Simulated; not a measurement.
# AlO+ (triplet): PBE, revPBE, r2SCAN, PBE0, B3LYP, wB97M-V, B2PLYP, RPA-PBE over vertical gaps between states, cc-pVTZ

How well do these functionals follow the top wave-function level for AlO+ (triplet) over vertical gaps between states?

The runs use an electronic-structure code, Gaussian basis; cc-pVTZ, all electrons in the functionals, frozen cores in the correlation of double hybrids and RPA.

To be run: PBE, revPBE, r2SCAN, PBE0, B3LYP, wB97M-V, B2PLYP, RPA-PBE, at charge 1, triplet; charge 1, singlet; charge 1, quintet (not every functional at every point).

13 further runs of the same task are left out: 4 for a known fault of the program, 3 that didn't finish, 6 set aside as unsound or not needed.

**1. The geometry**

The geometry is a PBE0/def2-TZVP stationary point (not a proven minimum).

2 atoms, charge 1, spin multiplicity 3.

Atoms are counted from 1 here; the program's logs count them from 0.

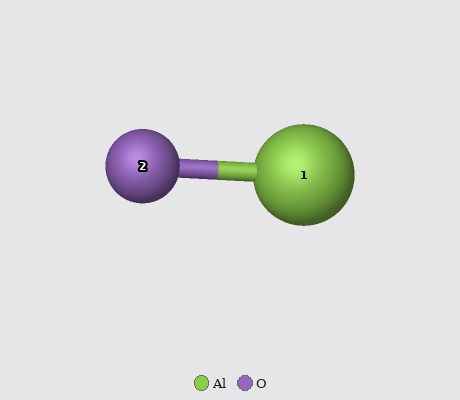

The structure; aluminium green, oxygen purple; atoms are numbered from 1 in the order of the file.

No dispersion term is added; wB97M-V holds VV10 nonlocal correlation. B3LYP takes the VWN-RPA correlation.

The geometry shown and the zero of energy belong to the point charge 1, triplet. The yardstick, UCCSDT(Q), and other wave-function levels (R restricted, U unrestricted, valence and pair active spaces) come from earlier runs.

**2. PBE, charge 1, triplet**

in.yaml

```yaml
crystal:
  periodic: [false, false, false]
  atoms:
    - {symbol: Al, position_ang: [0.000000, 0.000000, 0.000000]}
    - {symbol: O, position_ang: [0.000000, 0.000000, 1.732900]}
basis:
  gaussian: {orbitals: cc-pVTZ}
total_charge: 1
magnetization: {spin_polarized: true, initial_magnetization: 2}
hamiltonian: {xc: {name: PBE}}
output: {orbitals: {seedname: orbitals}}
```

On the command line:

```
$ dft run in.yaml --threads 1 --pin off --events-out ev --progress --plain --max-ram 2393MiB
```

The log of the run:

```text
Functional definition: PBE
  name "PBE"
  cite "Perdew, Burke & Ernzerhof, Phys. Rev. Lett. 77, 3865 (1996) doi:10.1103/PhysRevLett.77.3865"
  parent pbe
  parameter kappa = 0.804
  parameter beta = 0.06672455060314922
  exchange = pbe_x(kappa = kappa, mu = beta*pi^2/3)
  correlation = pbe_c(beta = beta)
440 factors; their error is unknown
mean field evaluation 1: about -8610.9068 eV, gradient 6.8e1 eV
mean field evaluation 2: about -8436.7083 eV, gradient 1.3e2 eV
mean field evaluation 4: about -8627.3166 eV, gradient 1.2e1 eV
mean field evaluation 8: about -8627.9940 eV, gradient 7.3e-2 eV
mean field evaluation 16: about -8627.7335 eV, gradient 8.7e0 eV
mean field -8627.99405788 eV, -317.0729333626 hartree, gradient 3.5e-5 eV, S^2 2.003914; 1 other end points of the search recorded, 0 dependent functions left out
reference -8627.99409048 eV, -317.0729345606 hartree; 11, 9 occupied and 53, 55 virtual orbitals, 440 factors
Total energy: -8627.99409048 eV, -317.0729345606 hartree
```

It took 1.1 s on 1 thread of Arm Neoverse V2, shared host.

From the report: ⟨S²⟩ of the determinant 2.004 (pure triplet: 2.00).

**3. PBE, charge 1, singlet**

Edit in.yaml of step 2 so:

```diff
@@ -8,3 +8,3 @@
 total_charge: 1
-magnetization: {spin_polarized: true, initial_magnetization: 2}
+magnetization: {spin_polarized: true, initial_magnetization: 0}
 hamiltonian: {xc: {name: PBE}}
```

Launched as before.

The log of the run, shortened:

```text
Functional definition: PBE
  name "PBE"
  cite "Perdew, Burke & Ernzerhof, Phys. Rev. Lett. 77, 3865 (1996) doi:10.1103/PhysRevLett.77.3865"
  parent pbe
[...]
440 factors; their error is unknown
[...]
mean field -8627.91914556 eV, -317.0701803858 hartree, gradient 3.2e-6 eV, S^2 0.728188; 18 other end points of the search recorded, 0 dependent functions left out
reference -8627.91917903 eV, -317.0701816157 hartree; 10, 10 occupied and 54, 54 virtual orbitals, 440 factors
Total energy: -8627.91917903 eV, -317.0701816157 hartree
```

Run time: 9.5 s. Hardware: 1 thread of Arm Neoverse V2, shared host.

From the report: ⟨S²⟩ of the determinant 0.728 (pure singlet: 0.00). The determinant is far from a pure spin state, so its energy mixes those of several spin states (harmless only where they are near-degenerate, as at dissociation).

From charge 1, triplet: +1.7 kcal/mol.

**4. PBE, charge 1, quintet**

Edit in.yaml of step 3 so:

```diff
@@ -8,3 +8,3 @@
 total_charge: 1
-magnetization: {spin_polarized: true, initial_magnetization: 0}
+magnetization: {spin_polarized: true, initial_magnetization: 4}
 hamiltonian: {xc: {name: PBE}}
```

Launched as before.

The log of the run:

```text
Functional definition: PBE
  name "PBE"
  cite "Perdew, Burke & Ernzerhof, Phys. Rev. Lett. 77, 3865 (1996) doi:10.1103/PhysRevLett.77.3865"
  parent pbe
  parameter kappa = 0.804
  parameter beta = 0.06672455060314922
  exchange = pbe_x(kappa = kappa, mu = beta*pi^2/3)
  correlation = pbe_c(beta = beta)
440 factors; their error is unknown
mean field evaluation 1: about -8617.2404 eV, gradient 3.7e1 eV
mean field evaluation 2: about -8609.3811 eV, gradient 5.3e1 eV
mean field evaluation 4: about -8621.8005 eV, gradient 1.1e0 eV
mean field evaluation 8: about -8621.7933 eV, gradient 6.1e-3 eV
mean field evaluation 16: about -8620.1874 eV, gradient 1.0e1 eV
mean field -8621.79331454 eV, -316.8450602481 hartree, gradient 1.5e-5 eV, S^2 6.002683; 2 other end points of the search recorded, 0 dependent functions left out
reference -8621.79335105 eV, -316.8450615897 hartree; 12, 8 occupied and 52, 56 virtual orbitals, 440 factors
Total energy: -8621.79335105 eV, -316.8450615897 hartree
```

Run time: 1.1 s. Hardware: 1 thread of Arm Neoverse V2, shared host.

From the report: ⟨S²⟩ of the determinant 6.003 (pure quintet: 6.00).

From charge 1, triplet: +143.0 kcal/mol.

**5. revPBE, charge 1, triplet**

in.yaml

```yaml
crystal:
  periodic: [false, false, false]
  atoms:
    - {symbol: Al, position_ang: [0.000000, 0.000000, 0.000000]}
    - {symbol: O, position_ang: [0.000000, 0.000000, 1.732900]}
basis:
  gaussian: {orbitals: cc-pVTZ}
total_charge: 1
magnetization: {spin_polarized: true, initial_magnetization: 2}
hamiltonian: {xc: {name: revPBE}}
```

The command is unchanged.

The log of the run:

```text
Functional definition: revPBE
  name "revPBE"
  cite "Zhang & Yang, Phys. Rev. Lett. 80, 890 (1998) doi:10.1103/PhysRevLett.80.890"
  cite "Perdew, Burke & Ernzerhof, Phys. Rev. Lett. 77, 3865 (1996) doi:10.1103/PhysRevLett.77.3865"
  parameter kappa = 1.245
  parameter beta = 0.06672455060314922
  exchange = pbe_x(kappa = kappa, mu = beta*pi^2/3)
  correlation = pbe_c(beta = beta)
440 factors; their error is unknown
mean field evaluation 1: about -8615.0440 eV, gradient 6.7e1 eV
mean field evaluation 2: about -8440.3113 eV, gradient 1.3e2 eV
mean field evaluation 4: about -8630.4706 eV, gradient 1.7e1 eV
mean field evaluation 8: about -8631.8807 eV, gradient 3.2e-2 eV
mean field evaluation 16: about -8631.8704 eV, gradient 1.2e-5 eV
mean field -8631.87036079 eV, -317.2153848670 hartree, gradient 1.2e-5 eV, S^2 2.004225; 1 other end points of the search recorded, 0 dependent functions left out
reference -8631.87040124 eV, -317.2153863538 hartree; 11, 9 occupied and 53, 55 virtual orbitals, 440 factors
Total energy: -8631.87040124 eV, -317.2153863538 hartree
```

Wall time 1.1 s (1 thread of Arm Neoverse V2, shared host).

From the report: ⟨S²⟩ of the determinant 2.004 (pure triplet: 2.00).

**6. revPBE, charge 1, quintet**

Edit in.yaml of step 5 so:

```diff
@@ -8,3 +8,3 @@
 total_charge: 1
-magnetization: {spin_polarized: true, initial_magnetization: 2}
+magnetization: {spin_polarized: true, initial_magnetization: 4}
 hamiltonian: {xc: {name: revPBE}}
```

Same command.

The log of the run:

```text
Functional definition: revPBE
  name "revPBE"
  cite "Zhang & Yang, Phys. Rev. Lett. 80, 890 (1998) doi:10.1103/PhysRevLett.80.890"
  cite "Perdew, Burke & Ernzerhof, Phys. Rev. Lett. 77, 3865 (1996) doi:10.1103/PhysRevLett.77.3865"
  parameter kappa = 1.245
  parameter beta = 0.06672455060314922
  exchange = pbe_x(kappa = kappa, mu = beta*pi^2/3)
  correlation = pbe_c(beta = beta)
440 factors; their error is unknown
mean field evaluation 1: about -8621.3293 eV, gradient 3.6e1 eV
mean field evaluation 2: about -8613.3778 eV, gradient 5.3e1 eV
mean field evaluation 4: about -8625.7757 eV, gradient 1.1e0 eV
mean field evaluation 8: about -8625.7681 eV, gradient 6.3e-3 eV
mean field evaluation 16: about -8624.1577 eV, gradient 1.1e1 eV
mean field evaluation 32: about -8625.7681 eV, gradient 1.7e-5 eV
mean field -8625.76808649 eV, -316.9911304227 hartree, gradient 1.7e-5 eV, S^2 6.002861; 4 other end points of the search recorded, 0 dependent functions left out
reference -8625.76813187 eV, -316.9911320906 hartree; 12, 8 occupied and 52, 56 virtual orbitals, 440 factors
Total energy: -8625.76813187 eV, -316.9911320906 hartree
```

Wall time 1.2 s (1 thread of Arm Neoverse V2, shared host).

From the report: ⟨S²⟩ of the determinant 6.003 (pure quintet: 6.00).

From charge 1, triplet: +140.7 kcal/mol.

**7. r2SCAN, charge 1, triplet**

Edit in.yaml of step 6 so:

```diff
@@ -8,3 +8,3 @@
 total_charge: 1
-magnetization: {spin_polarized: true, initial_magnetization: 4}
-hamiltonian: {xc: {name: revPBE}}
+magnetization: {spin_polarized: true, initial_magnetization: 2}
+hamiltonian: {xc: {name: r2SCAN}}
```

The command is unchanged.

The log of the run:

```text
Functional definition: r2SCAN
  name "r2SCAN"
  cite "Furness, Kaplan, Ning, Perdew & Sun, J. Phys. Chem. Lett. 11, 8208 (2020) doi:10.1021/acs.jpclett.0c02405"
  cite "Furness, Kaplan, Ning, Perdew & Sun, J. Phys. Chem. Lett. 11, 9248 (2020) doi:10.1021/acs.jpclett.0c03077"
  parent r2scan
  parameter k0 = 0.174
  parameter k1 = 0.065
  parameter a1 = 4.9479
  exchange = r2scan_x(k0 = k0, k1 = k1, a1 = a1)
  correlation = r2scan_c
440 factors; their error is unknown
mean field evaluation 1: about -8617.5161 eV, gradient 6.3e1 eV
mean field evaluation 2: about -8455.1006 eV, gradient 1.2e2 eV
mean field evaluation 4: about -8631.8447 eV, gradient 8.7e0 eV
mean field evaluation 8: about -8632.1887 eV, gradient 1.1e-1 eV
mean field evaluation 16: about -8632.1888 eV, gradient 1.7e-5 eV
mean field -8632.18880299 eV, -317.2270874021 hartree, gradient 1.7e-5 eV, S^2 2.007697; 0 other end points of the search recorded, 0 dependent functions left out
reference -8632.18881661 eV, -317.2270879028 hartree; 11, 9 occupied and 53, 55 virtual orbitals, 440 factors
Total energy: -8632.18881661 eV, -317.2270879028 hartree
```

It took 2 s on 1 thread of Arm Neoverse V2, shared host.

From the report: ⟨S²⟩ of the determinant 2.008 (pure triplet: 2.00).

**8. r2SCAN, charge 1, singlet**

Edit in.yaml of step 7 so:

```diff
@@ -8,3 +8,4 @@
 total_charge: 1
-magnetization: {spin_polarized: true, initial_magnetization: 2}
+magnetization: {spin_polarized: true, initial_magnetization: 0}
 hamiltonian: {xc: {name: r2SCAN}}
+output: {forces: true}
```

Same command.

The log of the run, shortened:

```text
Functional definition: r2SCAN
  name "r2SCAN"
  cite "Furness, Kaplan, Ning, Perdew & Sun, J. Phys. Chem. Lett. 11, 8208 (2020) doi:10.1021/acs.jpclett.0c02405"
  cite "Furness, Kaplan, Ning, Perdew & Sun, J. Phys. Chem. Lett. 11, 9248 (2020) doi:10.1021/acs.jpclett.0c03077"
  parent r2scan
[...]
440 factors; their error is unknown
[...]
mean field -8632.07597347 eV, -317.2229409937 hartree, gradient 9.9e-7 eV, S^2 1.007992; 17 other end points of the search recorded, 0 dependent functions left out
[...]
reference -8632.07598714 eV, -317.2229414962 hartree; 10, 10 occupied and 54, 54 virtual orbitals, 440 factors
Total energy: -8632.07598714 eV, -317.2229414962 hartree
Atom 0 at     0.000000     0.000000     0.000000 Å, force     0.000000     0.000000     0.035130 eV/Å
Atom 1 at     0.000000     0.000000     1.732900 Å, force    -0.000000    -0.000000    -0.035130 eV/Å
Dipole moment:    -0.000000    -0.000000    -0.980588 e Å
```

It took 20 s on 1 thread of Arm Neoverse V2, shared host.

From the report: ⟨S²⟩ of the determinant 1.008 (pure singlet: 0.00). The determinant is far from a pure spin state, so its energy mixes those of several spin states (harmless only where they are near-degenerate, as at dissociation).

From charge 1, triplet: +2.6 kcal/mol.

**9. r2SCAN, charge 1, quintet**

Edit in.yaml of step 8 so:

```diff
@@ -8,4 +8,3 @@
 total_charge: 1
-magnetization: {spin_polarized: true, initial_magnetization: 0}
+magnetization: {spin_polarized: true, initial_magnetization: 4}
 hamiltonian: {xc: {name: r2SCAN}}
-output: {forces: true}
```

The command is unchanged.

The log of the run:

```text
Functional definition: r2SCAN
  name "r2SCAN"
  cite "Furness, Kaplan, Ning, Perdew & Sun, J. Phys. Chem. Lett. 11, 8208 (2020) doi:10.1021/acs.jpclett.0c02405"
  cite "Furness, Kaplan, Ning, Perdew & Sun, J. Phys. Chem. Lett. 11, 9248 (2020) doi:10.1021/acs.jpclett.0c03077"
  parent r2scan
  parameter k0 = 0.174
  parameter k1 = 0.065
  parameter a1 = 4.9479
  exchange = r2scan_x(k0 = k0, k1 = k1, a1 = a1)
  correlation = r2scan_c
440 factors; their error is unknown
mean field evaluation 1: about -8622.6893 eV, gradient 3.3e1 eV
mean field evaluation 2: about -8621.2091 eV, gradient 3.6e1 eV
mean field evaluation 4: about -8626.3149 eV, gradient 5.7e-1 eV
mean field evaluation 8: about -8626.3072 eV, gradient 2.9e-3 eV
mean field evaluation 16: about -8626.3068 eV, gradient 4.2e-2 eV
mean field evaluation 32: about -8625.3356 eV, gradient 1.0e1 eV
mean field -8626.30718220 eV, -317.0109418247 hartree, gradient 5.6e-6 eV, S^2 6.005328; 5 other end points of the search recorded, 0 dependent functions left out
reference -8626.30719691 eV, -317.0109423654 hartree; 12, 8 occupied and 52, 56 virtual orbitals, 440 factors
Total energy: -8626.30719691 eV, -317.0109423654 hartree
```

Run time: 2.9 s. Hardware: 1 thread of Arm Neoverse V2, shared host.

From the report: ⟨S²⟩ of the determinant 6.005 (pure quintet: 6.00).

From charge 1, triplet: +135.6 kcal/mol.

**10. PBE0, charge 1, triplet**

Edit in.yaml of step 9 so:

```diff
@@ -8,3 +8,4 @@
 total_charge: 1
-magnetization: {spin_polarized: true, initial_magnetization: 4}
-hamiltonian: {xc: {name: r2SCAN}}
+magnetization: {spin_polarized: true, initial_magnetization: 2}
+hamiltonian: {xc: {name: PBE0}}
+output: {orbitals: {seedname: orbitals}}
```

Launched as before.

The log of the run:

```text
Functional definition: PBE0
  name "PBE0"
  cite "Adamo & Barone, J. Chem. Phys. 110, 6158 (1999) doi:10.1063/1.478522"
  cite "Perdew, Burke & Ernzerhof, Phys. Rev. Lett. 77, 3865 (1996) doi:10.1103/PhysRevLett.77.3865"
  parent pbe
  parameter a = 0.25
  parameter kappa = 0.804
  parameter beta = 0.06672455060314922
  exchange = (1 - a)*pbe_x(kappa = kappa, mu = beta*pi^2/3) + a*exact_x
  correlation = pbe_c(beta = beta)
452 factors; their error is unknown
mean field evaluation 1: about -8615.2795 eV, gradient 5.9e1 eV
mean field evaluation 2: about -8489.8347 eV, gradient 1.3e2 eV
mean field evaluation 4: about -8628.4755 eV, gradient 3.4e0 eV
mean field evaluation 8: about -8628.5575 eV, gradient 1.2e-1 eV
mean field evaluation 16: about -8628.5576 eV, gradient 4.3e-6 eV
mean field -8628.55759124 eV, -317.0936428318 hartree, gradient 4.3e-6 eV, S^2 2.007075; 0 other end points of the search recorded, 0 dependent functions left out
reference -8628.55761594 eV, -317.0936437393 hartree; 11, 9 occupied and 53, 55 virtual orbitals, 452 factors
Total energy: -8628.55761594 eV, -317.0936437393 hartree
```

Wall time 0.9 s (1 thread of Arm Neoverse V2, shared host).

From the report: ⟨S²⟩ of the determinant 2.007 (pure triplet: 2.00).

**11. PBE0, charge 1, singlet**

Edit in.yaml of step 10 so:

```diff
@@ -8,4 +8,4 @@
 total_charge: 1
-magnetization: {spin_polarized: true, initial_magnetization: 2}
+magnetization: {spin_polarized: true, initial_magnetization: 0}
 hamiltonian: {xc: {name: PBE0}}
-output: {orbitals: {seedname: orbitals}}
+output: {forces: true, orbitals: {seedname: orbitals}}
```

The command is unchanged.

The log of the run, shortened:

```text
Functional definition: PBE0
  name "PBE0"
  cite "Adamo & Barone, J. Chem. Phys. 110, 6158 (1999) doi:10.1063/1.478522"
  cite "Perdew, Burke & Ernzerhof, Phys. Rev. Lett. 77, 3865 (1996) doi:10.1103/PhysRevLett.77.3865"
  parent pbe
[...]
452 factors; their error is unknown
[...]
mean field -8628.42857508 eV, -317.0889015752 hartree, gradient 1.1e-5 eV, S^2 1.005831; 7 other end points of the search recorded, 0 dependent functions left out
[...]
reference -8628.42859965 eV, -317.0889024781 hartree; 10, 10 occupied and 54, 54 virtual orbitals, 452 factors
Total energy: -8628.42859965 eV, -317.0889024781 hartree
Atom 0 at     0.000000     0.000000     0.000000 Å, force    -0.000000    -0.000000     0.078232 eV/Å
Atom 1 at     0.000000     0.000000     1.732900 Å, force     0.000000     0.000000    -0.078232 eV/Å
Dipole moment:     0.000000    -0.000000    -0.985475 e Å
```

Wall time 4.4 s (1 thread of Arm Neoverse V2, shared host).

From the report: ⟨S²⟩ of the determinant 1.006 (pure singlet: 0.00). The determinant is far from a pure spin state, so its energy mixes those of several spin states (harmless only where they are near-degenerate, as at dissociation).

From charge 1, triplet: +3.0 kcal/mol.

**12. PBE0, charge 1, quintet**

Edit in.yaml of step 11 so:

```diff
@@ -8,4 +8,4 @@
 total_charge: 1
-magnetization: {spin_polarized: true, initial_magnetization: 0}
+magnetization: {spin_polarized: true, initial_magnetization: 4}
 hamiltonian: {xc: {name: PBE0}}
-output: {forces: true, orbitals: {seedname: orbitals}}
+output: {orbitals: {seedname: orbitals}}
```

Launched as before.

The log of the run:

```text
Functional definition: PBE0
  name "PBE0"
  cite "Adamo & Barone, J. Chem. Phys. 110, 6158 (1999) doi:10.1063/1.478522"
  cite "Perdew, Burke & Ernzerhof, Phys. Rev. Lett. 77, 3865 (1996) doi:10.1103/PhysRevLett.77.3865"
  parent pbe
  parameter a = 0.25
  parameter kappa = 0.804
  parameter beta = 0.06672455060314922
  exchange = (1 - a)*pbe_x(kappa = kappa, mu = beta*pi^2/3) + a*exact_x
  correlation = pbe_c(beta = beta)
452 factors; their error is unknown
mean field evaluation 1: about -8619.7082 eV, gradient 3.0e1 eV
mean field evaluation 2: about -8620.2236 eV, gradient 2.6e1 eV
mean field evaluation 4: about -8622.7389 eV, gradient 3.4e-1 eV
mean field evaluation 8: about -8622.7565 eV, gradient 3.7e-3 eV
mean field evaluation 16: about -8621.9613 eV, gradient 7.5e0 eV
mean field -8622.75653004 eV, -316.8804577648 hartree, gradient 8.0e-6 eV, S^2 6.003637; 2 other end points of the search recorded, 0 dependent functions left out
reference -8622.75655752 eV, -316.8804587747 hartree; 12, 8 occupied and 52, 56 virtual orbitals, 452 factors
Total energy: -8622.75655752 eV, -316.8804587747 hartree
```

Wall time 0.96 s (1 thread of Arm Neoverse V2, shared host).

From the report: ⟨S²⟩ of the determinant 6.004 (pure quintet: 6.00).

From charge 1, triplet: +133.8 kcal/mol.

The fields below are evaluated on a grid from the run's orbitals.

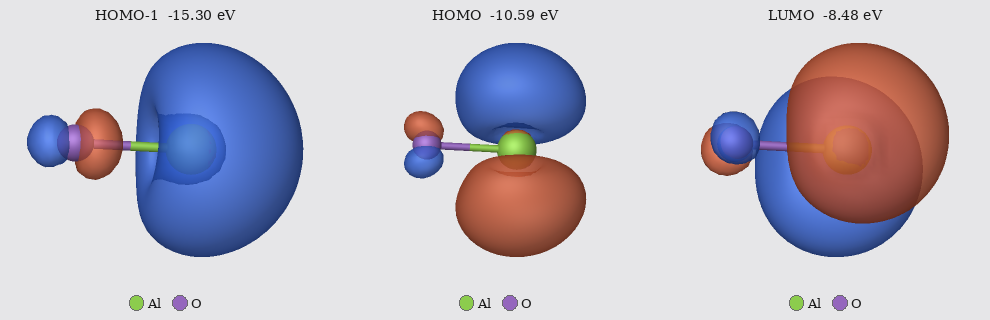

Frontier orbitals at PBE0/cc-pVTZ (alpha spin); each surface holds 70 % of the orbital's density, blue and red mark the sign.

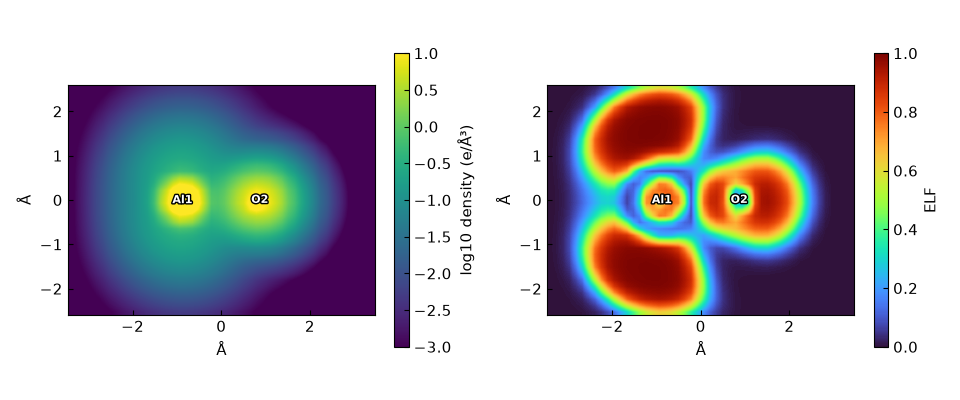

Density (left) and ELF (right) in a plane through or near 2 of the atoms.

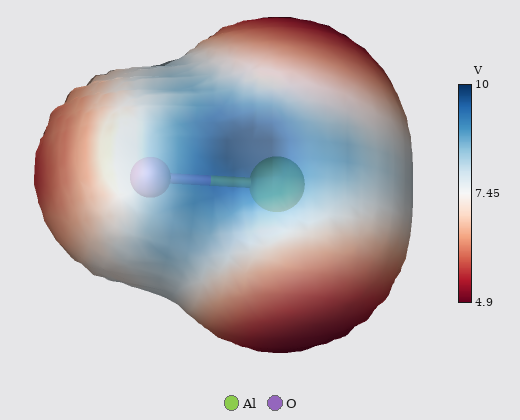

Electrostatic potential on the surface of density 0.002 e/bohr³; red is low, blue high. It runs from 4.90 to 10.00 V.

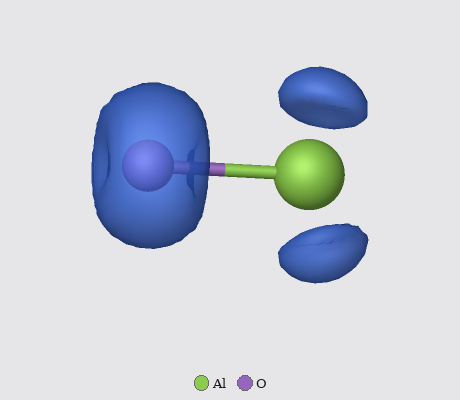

Spin density at ±0.2 e/Å³ (alpha excess blue, beta excess red).

**13. B3LYP, charge 1, triplet**

in.yaml

```yaml
crystal:
  periodic: [false, false, false]
  atoms:
    - {symbol: Al, position_ang: [0.000000, 0.000000, 0.000000]}
    - {symbol: O, position_ang: [0.000000, 0.000000, 1.732900]}
basis:
  gaussian: {orbitals: cc-pVTZ}
total_charge: 1
magnetization: {spin_polarized: true, initial_magnetization: 2}
hamiltonian: {xc: {name: B3LYP}}
```

Launched as before.

The log of the run, shortened:

```text
Functional definition: B3LYP
  name "B3LYP"
  cite "Stephens, Devlin, Chabalowski & Frisch, J. Phys. Chem. 98, 11623 (1994) doi:10.1021/j100096a001"
  cite "Becke, Phys. Rev. A 38, 3098 (1988) doi:10.1103/PhysRevA.38.3098"
  cite "Lee, Yang & Parr, Phys. Rev. B 37, 785 (1988) doi:10.1103/PhysRevB.37.785"
  cite "Vosko, Wilk & Nusair, Can. J. Phys. 58, 1200 (1980) doi:10.1139/p80-159"
[...]
452 factors; their error is unknown
[...]
mean field -8634.40258335 eV, -317.3084423299 hartree, gradient 9.7e-6 eV, S^2 2.006821; 0 other end points of the search recorded, 0 dependent functions left out
reference -8634.40275408 eV, -317.3084486041 hartree; 11, 9 occupied and 53, 55 virtual orbitals, 452 factors
Total energy: -8634.40275408 eV, -317.3084486041 hartree
```

Run time: 0.93 s. Hardware: 1 thread of Arm Neoverse V2, shared host.

From the report: ⟨S²⟩ of the determinant 2.007 (pure triplet: 2.00).

**14. B3LYP, charge 1, singlet**

Edit in.yaml of step 13 so:

```diff
@@ -8,3 +8,3 @@
 total_charge: 1
-magnetization: {spin_polarized: true, initial_magnetization: 2}
+magnetization: {spin_polarized: true, initial_magnetization: 0}
 hamiltonian: {xc: {name: B3LYP}}
```

Same command.

The log of the run, shortened:

```text
Functional definition: B3LYP
  name "B3LYP"
  cite "Stephens, Devlin, Chabalowski & Frisch, J. Phys. Chem. 98, 11623 (1994) doi:10.1021/j100096a001"
  cite "Becke, Phys. Rev. A 38, 3098 (1988) doi:10.1103/PhysRevA.38.3098"
  cite "Lee, Yang & Parr, Phys. Rev. B 37, 785 (1988) doi:10.1103/PhysRevB.37.785"
  cite "Vosko, Wilk & Nusair, Can. J. Phys. 58, 1200 (1980) doi:10.1139/p80-159"
[...]
452 factors; their error is unknown
[...]
mean field -8634.26599053 eV, -317.3034226362 hartree, gradient 7.3e-6 eV, S^2 1.004743; 8 other end points of the search recorded, 0 dependent functions left out
reference -8634.26616154 eV, -317.3034289206 hartree; 10, 10 occupied and 54, 54 virtual orbitals, 452 factors
Total energy: -8634.26616154 eV, -317.3034289206 hartree
```

Run time: 6 s. Hardware: 1 thread of Arm Neoverse V2, shared host.

From the report: ⟨S²⟩ of the determinant 1.005 (pure singlet: 0.00). The determinant is far from a pure spin state, so its energy mixes those of several spin states (harmless only where they are near-degenerate, as at dissociation).

From charge 1, triplet: +3.1 kcal/mol.

(Part 1 of 2 ends here.)
